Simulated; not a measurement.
## Single-point calculation of Ag

System: Ag (Fm-3m, 1 atom in the cell).
Method: DFT, revPBE, plane waves, PAW, no spin polarisation.

The structure derives from a Materials Project entry. Figures and captions count atoms from 1; the log counts them from 0 in places.

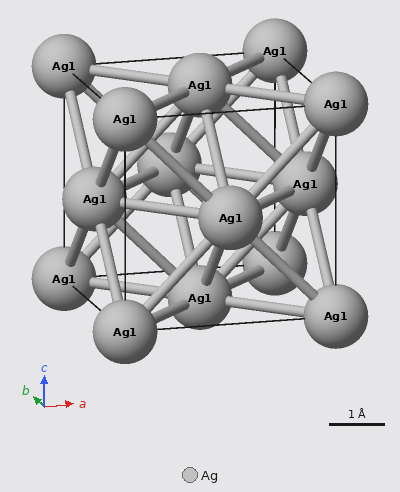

**Figure 1.** The structure (ball-and-stick view of the cell 4 times as large as that of the calculation, set on its symmetry axes, seen slightly off an axis; atoms are numbered from 1 in the order of the input). Near neighbours in the crystal (not all of them lie inside the picture): Ag has 12 Ag at 2.87 Å.

**Input file**
```yaml
crystal:
  lattice:
    - [0.0, 2.0272180921, 2.0272180921]
    - [2.0272180921, 0.0, 2.0272180921]
    - [2.0272180921, 2.0272180921, 0.0]
  atoms:
    - { symbol: Ag, position: [0.0, 0.0, 0.0] }
kpoints:
  mp_grid: { grid: [18, 18, 18] }
hamiltonian:
  xc: revpbe
scf:
  occupations: { method: gaussian, width: 0.1 }
  lower_state_search: standard
output:
  forces: true
  eigenvalues: true
  stress: true
```

Machine: 4 threads of Intel Xeon @ 2.70GHz, 189 GiB of memory available, shared host.

Run as:
```bash
dft run input.yaml --threads 4 --pin off --max-ram 8192MiB --backend cpu --events-out ev --progress --plain --runs-dir out
```

**Log**
```
Engine: dft, x86_64-unknown-linux-gnu
Pseudopotentials: kind: paw
Pseudopotential: Ag, paw, valence charge 19, recommended cutoff 420 eV (normal), Ag.paw
Functional definition: revPBE
  parameter kappa = 1.245
  parameter beta = 0.06672455060314922
  exchange = pbe_x(kappa = kappa, mu = beta*pi^2/3)
  correlation = pbe_c(beta = beta)
Crystal: 1 atoms, lattice volume = 16.662 Å³
Basis set: ecut = 420 eV, 331 PW (Γ), exchange–correlation on 40×40×40 points (8 copies of the dense FFT grid, shifted against one another)
Bands: 14, of which v1, the nominal top of the filled ones, is band 10 counted from 1 (9 counted from 0)
Symmetry: 48 space group operations
Space group: Fm-3m (ITA 225), of the structure as read, at distance tolerance 2.6e-5 Å
k-points: 195 of 5832
Non-local potential: Ag, projectors of the file, l = 0: 3, l = 1: 2, l = 2: 2, l = 3: 1
PAW form: soft (Blöchl's): semilocal exchange-correlation on the pseudo side does not see the compensation charge
PAW frozen core: Ag, regenerated for the run's functional, and the local potential with it (the file was generated under x = pbe(κ = 0.804, μ = 0.2195149727645171), c = pbe(β = 0.06672455060314922))
PAW one-centre angular grid: Ag, 590 points (default); XC on 64 Gauss nodes
Initial density: superposition of atomic densities (neutral atoms: chi_scale 0, normalization atom), corrected by the library's trained network
Initial wavefunctions: pseudopotential atomic-orbital guess
Functional: x = revpbe(κ = 1.245, μ = 0.2195149727645171), c = pbe(β = 0.06672455060314922)
SCF iter   1: F=—  HF=-7596.189674 eV  |F-HF|=—  |Δ(HF+E_count)|=         —  Δρ=4.11e-3  dr2=2.46e-3  ethr=1.77e-3  ⟨swp⟩=4.6  Hψ=13588  notcnv=0
preconditioner: auto → none  [insulator: Δε(μ)=0.188 eV  Ē_g=16.554 eV  σ=0.100 eV  W_gap=0.70  n_scr=8 (ndim 8)  ℏωp=30.2 eV  f_vac=0.000  D(μ)=0.19/eV (n_scr^D=0)  ε∞_Penn≈4.3]
SCF iter   2: F=—  HF=-7596.189333 eV  |F-HF|=—  |Δ(HF+E_count)|=   3.41e-4  Δρ=2.08e-3  dr2=4.37e-4  ethr=1.30e-5  ⟨swp⟩=2.8  Hψ=5965  notcnv=0
SCF iter   3: F=—  HF=-7596.189221 eV  |F-HF|=—  |Δ(HF+E_count)|=   1.12e-4  Δρ=6.04e-4  dr2=1.31e-5  ethr=2.30e-6  ⟨swp⟩=2.1  Hψ=3765  notcnv=0
SCF iter   4: F=—  HF=-7596.189247 eV  |F-HF|=—  |Δ(HF+E_count)|=   2.61e-5  Δρ=4.47e-5  dr2=1.66e-7  ethr=6.89e-8  ⟨swp⟩=2.1  Hψ=4286  notcnv=0
iter 5 did not close the SCF: its close was put off for the readings that it lacked (scf_convergence_deferred on its scf_iter line)
SCF iter   5: F=-7596.189247 eV  HF=-7596.189247 eV  |F-HF|=9.78e-10  |Δ(HF+E_count)|=   2.16e-7  Δρ=4.11e-6  dr2=1.39e-9  ethr=8.72e-10  ⟨swp⟩=2.0  Hψ=3735  notcnv=0
SCF iter   6: F=-7596.189247 eV  HF=-7596.189247 eV  |F-HF|=2.46e-11  |Δ(HF+E_count)|=   1.30e-9  Δρ=5.75e-7  dr2=4.64e-11  ethr=7.29e-12  ⟨swp⟩=2.4  Hψ=8774  notcnv=0
SCF 1 converged in 6 iterations: F = -7596.189247 eV  dr2 = 4.64e-11
  greatest PAW one-centre occupation: 1.000 electrons in one spin orbital (limit 2), on the Ag atom at site 0 (counted from 0), in its partial waves of l = 0
SCF converged after 6 iterations
Free energy (F): -7596.189247 eV
Harris-Foulkes:  -7596.189247 eV  (|F-HF|=2.46e-11)
Internal energy: -7596.188280 eV  (E = F + TS)
E sigma→0 (E₀):  -7596.188763 eV
Entropy (-TS):   -0.000968 eV (-0.968 meV/atom)
Fermi energy:    17.981732 eV
--- Per-component energies (eV) ---
  E_band       = -223.607886
  E_kinetic    = 527.989001
  E_local      = -2157.847997  (includes V_loc(G=0)·N_el)
  E_nonlocal   = 79.122895
  E_hartree    = 986.774031
  E_xc         = -185.465923
  E_vxc        = -235.440232  (∫ρ·V_xc dr)
  E_paw        = -3907.510440  (= ΣΔE_a)
  E_vpaw       = -410.980365  (= ΣTr[D̂ρ^β])
  E_aug_tail   = 0.000331  (compensation charges beyond the density's cutoff)
  E_ewald      = -2939.170718
  E_core_change = -0.079459  (= ΣΔE_core)
  E_smearing   = -0.000968  (= −TS)
  E_closure    = 0.000000  (closes the sum)
  Σ components = -7596.189247   (vs F -7596.189247, Δ=0.00e0)
--- Forces (eV/Å), atoms counted from 1 ---
  atom   1  Ag    -0.00000000     0.00000000    -0.00000000
  max |Σ_I F_I| component: 3.29e-32 eV/Å
--- Stress (GPa, compression-positive) ---
       10.677202       0.000000      -0.000000
        0.000000      10.677202      -0.000000
        0.000000       0.000000      10.677202
  P = ⅓ Tr σ = 10.6772 GPa (106.772 kbar)
--- Band table (eV; the first three rows and the last of 195) ---
  k-point 0: bands = ["-74.0471", "-37.4328", "-37.4328", "-37.4328", "10.0659", "13.1108", "13.1108", "13.1108", "14.1883", "14.1883", "33.9180", "37.6560", "37.6560", "37.6560"]
  k-point 1: bands = ["-74.0465", "-37.4383", "-37.4337", "-37.4337", "10.1647", "13.0870", "13.1388", "13.1388", "14.1772", "14.1772", "33.9503", "36.8413", "37.7088", "37.7088"]
  k-point 2: bands = ["-74.0449", "-37.4540", "-37.4360", "-37.4360", "10.4501", "13.0313", "13.2119", "13.2119", "14.1554", "14.1554", "33.7919", "35.4035", "37.8446", "37.8446"]
  k-point 194: bands = ["-74.0214", "-37.5614", "-37.5438", "-37.5026", "12.1452", "12.5604", "13.1064", "14.2257", "15.2357", "23.3658", "24.7615", "25.1717", "26.3752", "39.8454"]
```

**Key numbers**

| quantity | value |
| --- | --- |
| outcome | converged |
| space group (tolerance 0.01 Å) | Fm-3m (225) |
| electrons treated | 19 |
| free energy | −7596.1892 eV |
| Fermi energy | 17.982 eV |
| gap on the k-point mesh | none (metallic) |
| pressure | 10.68 GPa |
| largest force (length of the vector) | under 0.001 eV/Å |
| wall time | 1.1 s (CPU time 2.8 s) |
| peak memory | 0.34 GiB |

Settings chosen away from the usual ones: hamiltonian.xc set to revpbe (from pbesol); scf.lower_state_search set to standard; basis.ecutwfc removed. The cell is under a pressure of 10.7 GPa at this level, so it is not at its equilibrium volume.
